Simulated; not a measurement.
# Relaxation around an Al interstitial in AlP

An Al interstitial in AlP, a crystal with space group F4̄3m: charge state +1, in a supercell of 55 atoms. The atoms were relaxed with r²SCAN.

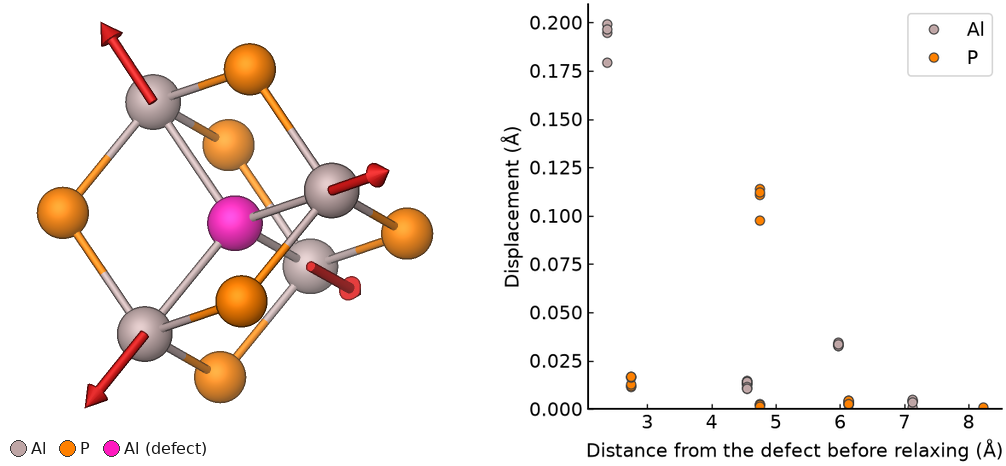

Left: the surroundings of the defect before relaxing, with arrows 8 times as long as the displacements. Right: how far each other atom moves.

The nearest neighbours of the Al atom are four Al. Their distance from it grows from 2.37 to 2.56 Å on average. The largest displacement of another atom is 0.20 Å; beyond 5.8 Å, half the shortest distance between a defect and its periodic image, no atom moves by more than 0.04 Å.

The run (relaxation of atoms, r2SCAN, Al28P27, 55 atoms, charge +1, k-mesh 2×2×2, cutoff 500 eV) took 3.3 min on 4 threads of Arm Neoverse V2, shared host.
